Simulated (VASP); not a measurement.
# Bands of Ni along high-symmetry lines by spin

Nickel (Ni) in the cubic space group Fm3̄m; a = 3.570 Å. A PBE calculation by VASP (19 × 19 × 19 k-points). The cell of 1 atom carries a moment of 0.65 μB. Zero is the Fermi level, the same for both spins.

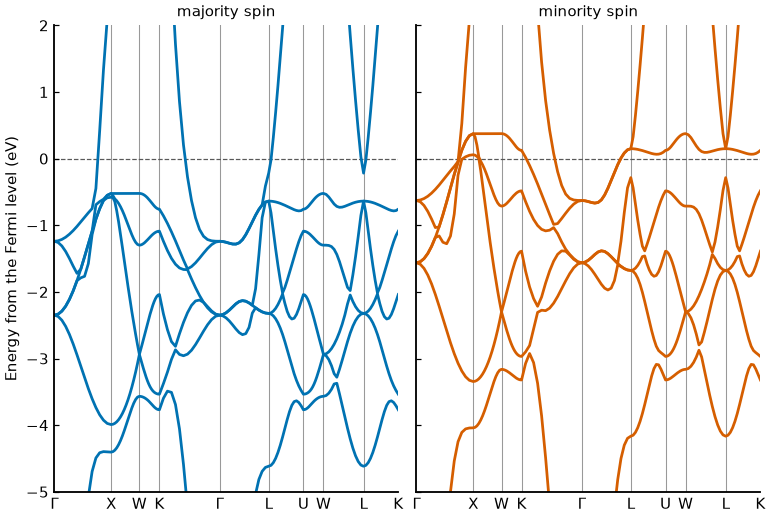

One majority band crosses the Fermi level. Four minority bands cross the Fermi level. The bands are those of this one magnetic state; whether another order of the moments lies lower isn't tested here.

The run (VASP, SCF and bands, PBE, spin-polarised, Ni, 1 atom, k-mesh 19×19×19, cutoff 400 eV) took 14 s on 2 MPI ranks of AMD EPYC 9R45 (Zen 5), shared host.
